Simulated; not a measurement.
# NO+ (triplet): BHLYP, CAM-B3LYP over a scan of the distance N1–O2, 6-31G

Aim: run NO+ (triplet) with these functionals over a scan of the distance N1–O2, and hold them against the top wave-function level at the same points.

Method: 6-31G, all electrons in the functionals; program: unnamed code, Gaussian basis.

Plan: BHLYP, CAM-B3LYP, at 1.016 Å; 1.127 Å; 1.268 Å; 1.377 Å; 1.512 Å; 1.766 Å; 2.064 Å; 2.378 Å; 2.829 Å; 3.342 Å; 4.287 Å.

32 further runs of the same task are left out: 3 for a known fault of the program, 27 that didn't finish, 2 set aside as unsound or not needed. Runs told in other sessions of the task aren't counted.

### Step 1. The geometry

The geometry derives from a PBE0/def2-TZVP stationary point (not a proven minimum). One bond is set to the value named and the two fragments are kept rigid.

2 atoms, charge 1, spin multiplicity 3.

Atoms are counted from 1 here; the program's logs count them from 0.

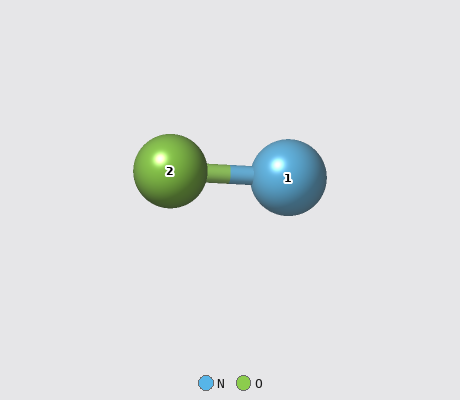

The structure; nitrogen blue, oxygen green; atoms are numbered from 1 in the order of the file.

No dispersion term is added.

The geometry shown and the zero of energy belong to the point 1.268 Å. The yardstick, FCI, and other wave-function levels (R restricted, U unrestricted, valence and pair active spaces) come from earlier runs.

### Step 2. BHLYP, 1.016 Å

Input file in.yaml:

```yaml
crystal:
  periodic: [false, false, false]
  atoms:
    - {symbol: N, position_ang: [0.000000, 0.000000, 0.000000]}
    - {symbol: O, position_ang: [0.000000, 0.000000, 1.016000]}
basis:
  gaussian: {orbitals: 6-31G}
total_charge: 1
magnetization: {spin_polarized: true, initial_magnetization: 2}
hamiltonian: {xc: {name: BHLYP}}
```

Command:

```console
> dft run in.yaml --threads 1 --pin off --events-out ev --progress --plain --max-ram 2393MiB
```

Output:

```text
Functional definition: BHLYP
  name "BHLYP"
  cite "Becke, J. Chem. Phys. 98, 1372 (1993) doi:10.1063/1.464304"
  cite "Becke, Phys. Rev. A 38, 3098 (1988) doi:10.1103/PhysRevA.38.3098"
  cite "Lee, Yang & Parr, Phys. Rev. B 37, 785 (1988) doi:10.1103/PhysRevB.37.785"
  parameter a = 0.5
  exchange = (1 - a)*b88_x + a*exact_x
  correlation = lyp_c
212 factors; integrals over basis functions are off by at most 1.4e-4 eV
mean field evaluation 1: about -3508.7090 eV, gradient 3.3e1 eV
mean field evaluation 2: about -3499.9191 eV, gradient 6.0e1 eV
mean field evaluation 4: about -3512.3890 eV, gradient 1.1e0 eV
mean field evaluation 8: about -3512.4542 eV, gradient 9.1e-2 eV
mean field evaluation 16: about -3512.4545 eV, gradient 7.1e-6 eV
mean field -3512.45452072 eV, -129.0803228092 hartree, gradient 6.8e-6 eV, S^2 2.019004; 0 other end points of the search recorded, 0 dependent functions left out
reference -3512.45458077 eV, -129.0803250160 hartree; 8, 6 occupied and 10, 12 virtual orbitals, 212 factors
Total energy: -3512.45458077 eV, -129.0803250160 hartree
```

It took 0.27 s on 1 thread of AMD EPYC 7B13, shared host.

From the report: ⟨S²⟩ of the determinant 2.019 (pure triplet: 2.00).

### Step 3. BHLYP, 1.127 Å

in.yaml, as its differences from that of step 2:

```diff
@@ -4,3 +4,3 @@
     - {symbol: N, position_ang: [0.000000, 0.000000, 0.000000]}
-    - {symbol: O, position_ang: [0.000000, 0.000000, 1.016000]}
+    - {symbol: O, position_ang: [0.000000, 0.000000, 1.127000]}
 basis:
```

The command is unchanged.

Output:

```text
Functional definition: BHLYP
  name "BHLYP"
  cite "Becke, J. Chem. Phys. 98, 1372 (1993) doi:10.1063/1.464304"
  cite "Becke, Phys. Rev. A 38, 3098 (1988) doi:10.1103/PhysRevA.38.3098"
  cite "Lee, Yang & Parr, Phys. Rev. B 37, 785 (1988) doi:10.1103/PhysRevB.37.785"
  parameter a = 0.5
  exchange = (1 - a)*b88_x + a*exact_x
  correlation = lyp_c
212 factors; integrals over basis functions are off by at most 8.2e-5 eV
mean field evaluation 1: about -3509.8966 eV, gradient 3.4e1 eV
mean field evaluation 2: about -3493.7649 eV, gradient 7.4e1 eV
mean field evaluation 4: about -3514.0419 eV, gradient 9.1e-1 eV
mean field evaluation 8: about -3514.1038 eV, gradient 2.2e-1 eV
mean field evaluation 16: about -3514.1067 eV, gradient 6.2e-5 eV
mean field -3514.10673008 eV, -129.1410403834 hartree, gradient 3.5e-5 eV, S^2 2.046744; 2 other end points of the search recorded, 0 dependent functions left out
reference -3514.10678938 eV, -129.1410425627 hartree; 8, 6 occupied and 10, 12 virtual orbitals, 212 factors
Total energy: -3514.10678938 eV, -129.1410425627 hartree
```

It took 0.39 s on 1 thread of AMD EPYC 7B13, shared host.

From the report: ⟨S²⟩ of the determinant 2.047 (pure triplet: 2.00).

### Step 4. BHLYP, 1.268 Å

in.yaml, as its differences from that of step 3:

```diff
@@ -4,3 +4,3 @@
     - {symbol: N, position_ang: [0.000000, 0.000000, 0.000000]}
-    - {symbol: O, position_ang: [0.000000, 0.000000, 1.127000]}
+    - {symbol: O, position_ang: [0.000000, 0.000000, 1.267900]}
 basis:
```

Same command.

Output:

```text
Functional definition: BHLYP
  name "BHLYP"
  cite "Becke, J. Chem. Phys. 98, 1372 (1993) doi:10.1063/1.464304"
  cite "Becke, Phys. Rev. A 38, 3098 (1988) doi:10.1103/PhysRevA.38.3098"
  cite "Lee, Yang & Parr, Phys. Rev. B 37, 785 (1988) doi:10.1103/PhysRevB.37.785"
  parameter a = 0.5
  exchange = (1 - a)*b88_x + a*exact_x
  correlation = lyp_c
212 factors; integrals over basis functions are off by at most 8.9e-5 eV
mean field evaluation 1: about -3508.3882 eV, gradient 3.8e1 eV
mean field evaluation 2: about -3475.7036 eV, gradient 9.6e1 eV
mean field evaluation 4: about -3513.9423 eV, gradient 1.1e0 eV
mean field evaluation 8: about -3513.9645 eV, gradient 4.1e-1 eV
mean field evaluation 16: about -3514.1072 eV, gradient 2.9e-4 eV
mean field evaluation 32: about -3515.0173 eV, gradient 1.7e-5 eV
mean field -3515.01734027 eV, -129.1745046907 hartree, gradient 1.6e-5 eV, S^2 2.006103; 2 other end points of the search recorded, 0 dependent functions left out
reference -3515.01739907 eV, -129.1745068516 hartree; 8, 6 occupied and 10, 12 virtual orbitals, 212 factors
Total energy: -3515.01739907 eV, -129.1745068516 hartree
```

Wall time 0.84 s (1 thread of AMD EPYC 7B13, shared host).

From the report: ⟨S²⟩ of the determinant 2.006 (pure triplet: 2.00).

### Step 5. BHLYP, 1.377 Å

in.yaml, as its differences from that of step 4:

```diff
@@ -4,3 +4,3 @@
     - {symbol: N, position_ang: [0.000000, 0.000000, 0.000000]}
-    - {symbol: O, position_ang: [0.000000, 0.000000, 1.267900]}
+    - {symbol: O, position_ang: [0.000000, 0.000000, 1.377000]}
 basis:
```

Launched as before.

Output:

```text
Functional definition: BHLYP
  name "BHLYP"
  cite "Becke, J. Chem. Phys. 98, 1372 (1993) doi:10.1063/1.464304"
  cite "Becke, Phys. Rev. A 38, 3098 (1988) doi:10.1103/PhysRevA.38.3098"
  cite "Lee, Yang & Parr, Phys. Rev. B 37, 785 (1988) doi:10.1103/PhysRevB.37.785"
  parameter a = 0.5
  exchange = (1 - a)*b88_x + a*exact_x
  correlation = lyp_c
210 factors; integrals over basis functions are off by at most 9.2e-5 eV
mean field evaluation 1: about -3506.0316 eV, gradient 4.2e1 eV
mean field evaluation 2: about -3453.6530 eV, gradient 1.1e2 eV
mean field evaluation 4: about -3513.2701 eV, gradient 1.2e0 eV
mean field evaluation 8: about -3513.3010 eV, gradient 3.9e-1 eV
mean field evaluation 16: about -3513.7706 eV, gradient 1.4e-2 eV
mean field evaluation 32: about -3506.0316 eV, gradient 4.2e1 eV
mean field -3514.93980192 eV, -129.1716552089 hartree, gradient 1.6e-5 eV, S^2 2.064377; 4 other end points of the search recorded, 0 dependent functions left out
reference -3514.93986022 eV, -129.1716573512 hartree; 8, 6 occupied and 10, 12 virtual orbitals, 210 factors
Total energy: -3514.93986022 eV, -129.1716573512 hartree
```

It took 1.2 s on 1 thread of AMD EPYC 7B13, shared host.

From the report: ⟨S²⟩ of the determinant 2.064 (pure triplet: 2.00).

From 1.268 Å: +7.5 kJ/mol.

### Step 6. BHLYP, 1.512 Å

in.yaml, as its differences from that of step 5:

```diff
@@ -4,3 +4,3 @@
     - {symbol: N, position_ang: [0.000000, 0.000000, 0.000000]}
-    - {symbol: O, position_ang: [0.000000, 0.000000, 1.377000]}
+    - {symbol: O, position_ang: [0.000000, 0.000000, 1.512000]}
 basis:
```

Launched as before.

Output, shortened:

```text
Functional definition: BHLYP
  name "BHLYP"
  cite "Becke, J. Chem. Phys. 98, 1372 (1993) doi:10.1063/1.464304"
  cite "Becke, Phys. Rev. A 38, 3098 (1988) doi:10.1103/PhysRevA.38.3098"
  cite "Lee, Yang & Parr, Phys. Rev. B 37, 785 (1988) doi:10.1103/PhysRevB.37.785"
[...]
210 factors; integrals over basis functions are off by at most 9.4e-5 eV
[...]
mean field -3514.59971868 eV, -129.1591573804 hartree, gradient 3.4e-5 eV, S^2 2.557127; 7 other end points of the search recorded, 0 dependent functions left out
reference -3514.59977903 eV, -129.1591595980 hartree; 8, 6 occupied and 10, 12 virtual orbitals, 210 factors
Total energy: -3514.59977903 eV, -129.1591595980 hartree
```

It took 1.1 s on 1 thread of AMD EPYC 7B13, shared host.

From the report: ⟨S²⟩ of the determinant 2.557 (pure triplet: 2.00). The determinant of BHLYP (⟨S²⟩ 2.56) is far from a pure spin state, so its energy mixes those of several spin states; that is harmless only where they are near-degenerate.

From 1.268 Å: +40.3 kJ/mol.

### Step 7. BHLYP, 1.766 Å

in.yaml, as its differences from that of step 6:

```diff
@@ -4,3 +4,3 @@
     - {symbol: N, position_ang: [0.000000, 0.000000, 0.000000]}
-    - {symbol: O, position_ang: [0.000000, 0.000000, 1.512000]}
+    - {symbol: O, position_ang: [0.000000, 0.000000, 1.766000]}
 basis:
```

The command is unchanged.

Output, shortened:

```text
Functional definition: BHLYP
  name "BHLYP"
  cite "Becke, J. Chem. Phys. 98, 1372 (1993) doi:10.1063/1.464304"
  cite "Becke, Phys. Rev. A 38, 3098 (1988) doi:10.1103/PhysRevA.38.3098"
  cite "Lee, Yang & Parr, Phys. Rev. B 37, 785 (1988) doi:10.1103/PhysRevB.37.785"
[...]
207 factors; integrals over basis functions are off by at most 1.8e-4 eV
[...]
mean field -3514.36005420 eV, -129.1503498729 hartree, gradient 2.6e-5 eV, S^2 3.036804; 10 other end points of the search recorded, 0 dependent functions left out
reference -3514.36011973 eV, -129.1503522811 hartree; 8, 6 occupied and 10, 12 virtual orbitals, 207 factors
Total energy: -3514.36011973 eV, -129.1503522811 hartree
```

It took 1.4 s on 1 thread of AMD EPYC 7B13, shared host.

From the report: ⟨S²⟩ of the determinant 3.037 (pure triplet: 2.00). The determinant of BHLYP (⟨S²⟩ 3.04) is far from a pure spin state, so its energy mixes those of several spin states; that is harmless only where they are near-degenerate.

From 1.268 Å: +63.4 kJ/mol.

### Step 8. BHLYP, 2.064 Å

in.yaml, as its differences from that of step 7:

```diff
@@ -4,3 +4,3 @@
     - {symbol: N, position_ang: [0.000000, 0.000000, 0.000000]}
-    - {symbol: O, position_ang: [0.000000, 0.000000, 1.766000]}
+    - {symbol: O, position_ang: [0.000000, 0.000000, 2.064000]}
 basis:
```

Launched as before.

Output, shortened:

```text
Functional definition: BHLYP
  name "BHLYP"
  cite "Becke, J. Chem. Phys. 98, 1372 (1993) doi:10.1063/1.464304"
  cite "Becke, Phys. Rev. A 38, 3098 (1988) doi:10.1103/PhysRevA.38.3098"
  cite "Lee, Yang & Parr, Phys. Rev. B 37, 785 (1988) doi:10.1103/PhysRevB.37.785"
[...]
207 factors; integrals over basis functions are off by at most 2.0e-4 eV
[...]
mean field -3514.07782236 eV, -129.1399780442 hartree, gradient 3.5e-5 eV, S^2 3.278836; 7 other end points of the search recorded, 0 dependent functions left out
reference -3514.07789137 eV, -129.1399805802 hartree; 8, 6 occupied and 10, 12 virtual orbitals, 207 factors
Total energy: -3514.07789137 eV, -129.1399805802 hartree
```

Run time: 1.1 s. Hardware: 1 thread of AMD EPYC 7B13, shared host.

From the report: ⟨S²⟩ of the determinant 3.279 (pure triplet: 2.00). The determinant of BHLYP (⟨S²⟩ 3.28) is far from a pure spin state, so its energy mixes those of several spin states; that is harmless only where they are near-degenerate.

From 1.268 Å: +90.6 kJ/mol.

### Step 9. BHLYP, 2.378 Å

in.yaml, as its differences from that of step 8:

```diff
@@ -4,3 +4,3 @@
     - {symbol: N, position_ang: [0.000000, 0.000000, 0.000000]}
-    - {symbol: O, position_ang: [0.000000, 0.000000, 2.064000]}
+    - {symbol: O, position_ang: [0.000000, 0.000000, 2.378000]}
 basis:
```

Launched as before.

Output, shortened:

```text
Functional definition: BHLYP
  name "BHLYP"
  cite "Becke, J. Chem. Phys. 98, 1372 (1993) doi:10.1063/1.464304"
  cite "Becke, Phys. Rev. A 38, 3098 (1988) doi:10.1103/PhysRevA.38.3098"
  cite "Lee, Yang & Parr, Phys. Rev. B 37, 785 (1988) doi:10.1103/PhysRevB.37.785"
[...]
207 factors; integrals over basis functions are off by at most 2.6e-4 eV
[...]
mean field -3513.69027468 eV, -129.1257359296 hartree, gradient 1.5e-5 eV, S^2 3.410645; 16 other end points of the search recorded, 0 dependent functions left out
reference -3513.69034612 eV, -129.1257385551 hartree; 8, 6 occupied and 10, 12 virtual orbitals, 207 factors
Total energy: -3513.69034612 eV, -129.1257385551 hartree
```

Wall time 2.4 s (1 thread of AMD EPYC 7B13, shared host).

From the report: ⟨S²⟩ of the determinant 3.411 (pure triplet: 2.00). The determinant of BHLYP (⟨S²⟩ 3.41) is far from a pure spin state, so its energy mixes those of several spin states; that is harmless only where they are near-degenerate.

From 1.268 Å: +128.0 kJ/mol.

### Step 10. BHLYP, 2.829 Å

in.yaml, as its differences from that of step 9:

```diff
@@ -4,3 +4,3 @@
     - {symbol: N, position_ang: [0.000000, 0.000000, 0.000000]}
-    - {symbol: O, position_ang: [0.000000, 0.000000, 2.378000]}
+    - {symbol: O, position_ang: [0.000000, 0.000000, 2.829000]}
 basis:
```

Same command.

Output, shortened:

```text
Functional definition: BHLYP
  name "BHLYP"
  cite "Becke, J. Chem. Phys. 98, 1372 (1993) doi:10.1063/1.464304"
  cite "Becke, Phys. Rev. A 38, 3098 (1988) doi:10.1103/PhysRevA.38.3098"
  cite "Lee, Yang & Parr, Phys. Rev. B 37, 785 (1988) doi:10.1103/PhysRevB.37.785"
[...]
209 factors; integrals over basis functions are off by at most 3.0e-4 eV
[...]
mean field -3513.22987452 eV, -129.1088165359 hartree, gradient 3.3e-6 eV, S^2 3.496729; 14 other end points of the search recorded, 0 dependent functions left out
reference -3513.22995042 eV, -129.1088193252 hartree; 8, 6 occupied and 10, 12 virtual orbitals, 209 factors
Total energy: -3513.22995042 eV, -129.1088193252 hartree
```

Run time: 2.8 s. Hardware: 1 thread of AMD EPYC 7B13, shared host.

From the report: ⟨S²⟩ of the determinant 3.497 (pure triplet: 2.00). The determinant of BHLYP (⟨S²⟩ 3.50) is far from a pure spin state, so its energy mixes those of several spin states; that is harmless only where they are near-degenerate.

From 1.268 Å: +172.5 kJ/mol.

### Step 11. BHLYP, 3.342 Å

in.yaml, as its differences from that of step 10:

```diff
@@ -4,3 +4,3 @@
     - {symbol: N, position_ang: [0.000000, 0.000000, 0.000000]}
-    - {symbol: O, position_ang: [0.000000, 0.000000, 2.829000]}
+    - {symbol: O, position_ang: [0.000000, 0.000000, 3.342000]}
 basis:
```

Same command.

Output, shortened:

```text
Functional definition: BHLYP
  name "BHLYP"
  cite "Becke, J. Chem. Phys. 98, 1372 (1993) doi:10.1063/1.464304"
  cite "Becke, Phys. Rev. A 38, 3098 (1988) doi:10.1103/PhysRevA.38.3098"
  cite "Lee, Yang & Parr, Phys. Rev. B 37, 785 (1988) doi:10.1103/PhysRevB.37.785"
[...]
207 factors; integrals over basis functions are off by at most 4.5e-4 eV
[...]
mean field -3512.94621140 eV, -129.0983921087 hartree, gradient 5.3e-6 eV, S^2 3.534561; 10 other end points of the search recorded, 0 dependent functions left out
reference -3512.94629193 eV, -129.0983950680 hartree; 8, 6 occupied and 10, 12 virtual orbitals, 207 factors
Total energy: -3512.94629193 eV, -129.0983950680 hartree
```

Wall time 2.4 s (1 thread of AMD EPYC 7B13, shared host).

From the report: ⟨S²⟩ of the determinant 3.535 (pure triplet: 2.00). The determinant of BHLYP (⟨S²⟩ 3.53) is far from a pure spin state, so its energy mixes those of several spin states; that is harmless only where they are near-degenerate.

From 1.268 Å: +199.8 kJ/mol.

### Step 12. BHLYP, 4.287 Å

in.yaml, as its differences from that of step 11:

```diff
@@ -4,3 +4,3 @@
     - {symbol: N, position_ang: [0.000000, 0.000000, 0.000000]}
-    - {symbol: O, position_ang: [0.000000, 0.000000, 3.342000]}
+    - {symbol: O, position_ang: [0.000000, 0.000000, 4.287000]}
 basis:
```

Launched as before.

Output, shortened:

```text
Functional definition: BHLYP
  name "BHLYP"
  cite "Becke, J. Chem. Phys. 98, 1372 (1993) doi:10.1063/1.464304"
  cite "Becke, Phys. Rev. A 38, 3098 (1988) doi:10.1103/PhysRevA.38.3098"
  cite "Lee, Yang & Parr, Phys. Rev. B 37, 785 (1988) doi:10.1103/PhysRevB.37.785"
[...]
207 factors; integrals over basis functions are off by at most 1.0e-4 eV
[...]
mean field -3512.82462324 eV, -129.0939238259 hartree, gradient 5.6e-6 eV, S^2 3.551049; 11 other end points of the search recorded, 0 dependent functions left out
reference -3512.82471385 eV, -129.0939271557 hartree; 8, 6 occupied and 10, 12 virtual orbitals, 207 factors
Total energy: -3512.82471385 eV, -129.0939271557 hartree
```

Wall time 3.6 s (1 thread of AMD EPYC 7B13, shared host).

From the report: ⟨S²⟩ of the determinant 3.551 (pure triplet: 2.00). The determinant of BHLYP (⟨S²⟩ 3.55) is far from a pure spin state, so its energy mixes those of several spin states; that is harmless only where they are near-degenerate.

From 1.268 Å: +211.6 kJ/mol.

### Step 13. CAM-B3LYP, 1.016 Å

Input file in.yaml:

```yaml
crystal:
  periodic: [false, false, false]
  atoms:
    - {symbol: N, position_ang: [0.000000, 0.000000, 0.000000]}
    - {symbol: O, position_ang: [0.000000, 0.000000, 1.016000]}
basis:
  gaussian: {orbitals: 6-31G}
total_charge: 1
magnetization: {spin_polarized: true, initial_magnetization: 2}
hamiltonian: {xc: {name: CAM-B3LYP}}
```

Launched as before.

Output, shortened:

```text
Functional definition: CAM-B3LYP
  name "CAM-B3LYP"
  cite "Yanai, Tew & Handy, Chem. Phys. Lett. 393, 51 (2004) doi:10.1016/j.cplett.2004.06.011"
  cite "Iikura, Tsuneda, Yanai & Hirao, J. Chem. Phys. 115, 3540 (2001) doi:10.1063/1.1383587"
  cite "Becke, Phys. Rev. A 38, 3098 (1988) doi:10.1103/PhysRevA.38.3098"
  cite "Lee, Yang & Parr, Phys. Rev. B 37, 785 (1988) doi:10.1103/PhysRevB.37.785"
  cite "Vosko, Wilk & Nusair, Can. J. Phys. 58, 1200 (1980) doi:10.1139/p80-159"
[...]
  # Exact exchange under (alpha + beta erf(omega r))/r, Becke's under what is left of 1/r.
[...]
212 factors; integrals over basis functions are off by at most 1.4e-4 eV
78 factors; integrals over basis functions are off by at most 3.3e-6 eV
[...]
mean field -3512.97566732 eV, -129.0994745935 hartree, gradient 4.8e-6 eV, S^2 2.008977; 0 other end points of the search recorded, 0 dependent functions left out
reference -3512.97571026 eV, -129.0994761715 hartree; 8, 6 occupied and 10, 12 virtual orbitals, 212 factors
Total energy: -3512.97571026 eV, -129.0994761715 hartree
```

Run time: 0.42 s. Hardware: 1 thread of AMD EPYC 7B13, shared host.

From the report: ⟨S²⟩ of the determinant 2.009 (pure triplet: 2.00).

### Step 14. CAM-B3LYP, 1.127 Å

in.yaml, as its differences from that of step 13:

```diff
@@ -4,3 +4,3 @@
     - {symbol: N, position_ang: [0.000000, 0.000000, 0.000000]}
-    - {symbol: O, position_ang: [0.000000, 0.000000, 1.016000]}
+    - {symbol: O, position_ang: [0.000000, 0.000000, 1.127000]}
 basis:
```

The command is unchanged.

Output, shortened:

```text
Functional definition: CAM-B3LYP
  name "CAM-B3LYP"
  cite "Yanai, Tew & Handy, Chem. Phys. Lett. 393, 51 (2004) doi:10.1016/j.cplett.2004.06.011"
  cite "Iikura, Tsuneda, Yanai & Hirao, J. Chem. Phys. 115, 3540 (2001) doi:10.1063/1.1383587"
  cite "Becke, Phys. Rev. A 38, 3098 (1988) doi:10.1103/PhysRevA.38.3098"
  cite "Lee, Yang & Parr, Phys. Rev. B 37, 785 (1988) doi:10.1103/PhysRevB.37.785"
  cite "Vosko, Wilk & Nusair, Can. J. Phys. 58, 1200 (1980) doi:10.1139/p80-159"
[...]
  # Exact exchange under (alpha + beta erf(omega r))/r, Becke's under what is left of 1/r.
[...]
212 factors; integrals over basis functions are off by at most 8.2e-5 eV
78 factors; integrals over basis functions are off by at most 4.1e-6 eV
[...]
mean field -3514.79234698 eV, -129.1662363396 hartree, gradient 3.8e-5 eV, S^2 2.015670; 1 other end points of the search recorded, 0 dependent functions left out
reference -3514.79238946 eV, -129.1662379009 hartree; 8, 6 occupied and 10, 12 virtual orbitals, 212 factors
Total energy: -3514.79238946 eV, -129.1662379009 hartree
```

It took 0.45 s on 1 thread of AMD EPYC 7B13, shared host.

From the report: ⟨S²⟩ of the determinant 2.016 (pure triplet: 2.00).

### Step 15. CAM-B3LYP, 1.268 Å

in.yaml, as its differences from that of step 14:

```diff
@@ -4,3 +4,3 @@
     - {symbol: N, position_ang: [0.000000, 0.000000, 0.000000]}
-    - {symbol: O, position_ang: [0.000000, 0.000000, 1.127000]}
+    - {symbol: O, position_ang: [0.000000, 0.000000, 1.267900]}
 basis:
```

Launched as before.

Output, shortened:

```text
Functional definition: CAM-B3LYP
  name "CAM-B3LYP"
  cite "Yanai, Tew & Handy, Chem. Phys. Lett. 393, 51 (2004) doi:10.1016/j.cplett.2004.06.011"
  cite "Iikura, Tsuneda, Yanai & Hirao, J. Chem. Phys. 115, 3540 (2001) doi:10.1063/1.1383587"
  cite "Becke, Phys. Rev. A 38, 3098 (1988) doi:10.1103/PhysRevA.38.3098"
  cite "Lee, Yang & Parr, Phys. Rev. B 37, 785 (1988) doi:10.1103/PhysRevB.37.785"
  cite "Vosko, Wilk & Nusair, Can. J. Phys. 58, 1200 (1980) doi:10.1139/p80-159"
[...]
  # Exact exchange under (alpha + beta erf(omega r))/r, Becke's under what is left of 1/r.
[...]
212 factors; integrals over basis functions are off by at most 8.9e-5 eV
78 factors; integrals over basis functions are off by at most 5.2e-6 eV
[...]
mean field -3515.42435095 eV, -129.1894620572 hartree, gradient 2.7e-5 eV, S^2 2.002506; 2 other end points of the search recorded, 0 dependent functions left out
reference -3515.42439335 eV, -129.1894636152 hartree; 8, 6 occupied and 10, 12 virtual orbitals, 212 factors
Total energy: -3515.42439335 eV, -129.1894636152 hartree
```

Wall time 0.94 s (1 thread of AMD EPYC 7B13, shared host).

From the report: ⟨S²⟩ of the determinant 2.003 (pure triplet: 2.00).

(Part 1 of 2 ends here.)
